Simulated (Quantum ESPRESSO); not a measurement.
# X-ray absorption near the S K edge of CdS, by direction of the field

Greenockite (CdS), hexagonal, space group P6₃mc (No. 186), a = 4.150 Å and c = 6.737 Å. The absorbing S atom has four Cd at 2.53 to 2.54 Å as nearest neighbours. Quantum ESPRESSO's XSpectra gave the spectrum, with PBE and dipole transitions into the empty bands. One of the 12 atoms of the repeated cell carries a full core hole. The lines are broadened by a Lorentzian of 0.4 eV half width that widens to 1.75 eV at 25 eV.

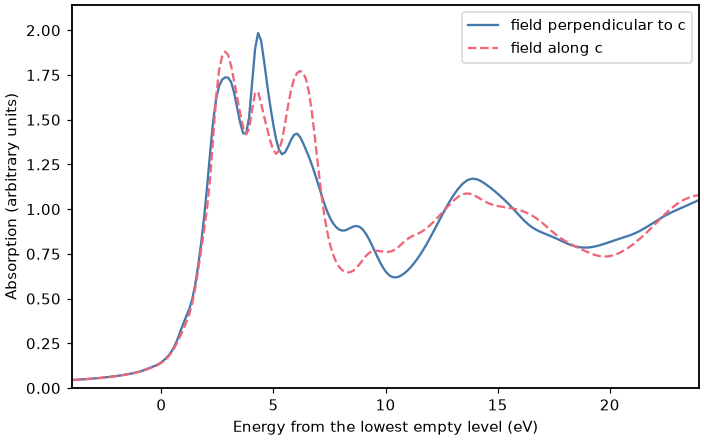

The highest maximum belongs to the field perpendicular to c, at 4.3 eV; the curve for the field along c peaks at 2.9 eV with 95 % of that height. At a K edge the field picks out the empty p states that point along it, so the difference shows how these are oriented. The curves are means over the equivalent atoms of the cell. With holes 7.2 Å apart the shape may not be converged with the size of the cell.

Unless a measurement is named, the values are calculated.

What the underlying runs cost (PBE, CdS, cutoff 44 Ry), all on 4 MPI ranks of Arm Neoverse V1, shared host:

| program | run | atoms | k-mesh | core hole | wall time |
| --- | --- | --- | --- | --- | --- |
| Quantum ESPRESSO's pw.x | SCF | 4 | 7×7×4 | – | 22 s |
| Quantum ESPRESSO's pw.x | SCF | 12 | 3×3×3 | FCH | 63 s |
| Quantum ESPRESSO's xspectra.x | absorption spectrum | 12 | 4×4×4 | FCH | 2.6 min |

Each time is that of one step. Some steps read the files of earlier runs, which need not all be listed here.

[This study's Quantum ESPRESSO runs used version 7.5.]
